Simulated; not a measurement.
# Nb₃Sn: electron bands, by element

Nb₃Sn (space group Pm3̄n, No. 223), a = 5.282 Å. Calculated with the PBEsol functional (a plane-wave cutoff of 420 eV and 6 × 6 × 6 k-points). The size of the dots shows how much of each state lies on each element, as shares of the weight projected on atoms.

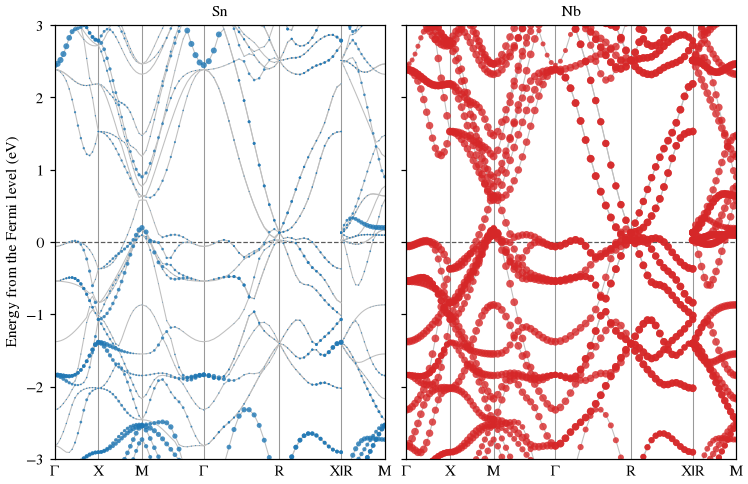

Within 0.3 eV of the Fermi level the states on these lines have 94 % of their weight on Nb and 6 % on Sn. Spin–orbit coupling is left out; with Sn in the crystal it would split and shift some of these bands, gaps included.

Run time: 21 s on 4 threads of Arm Neoverse V2, shared host (SCF, bands and DOS, PBEsol, Nb3Sn, 8 atoms, k-mesh 6×6×6, cutoff 420 eV, dense mesh 10×10×10).
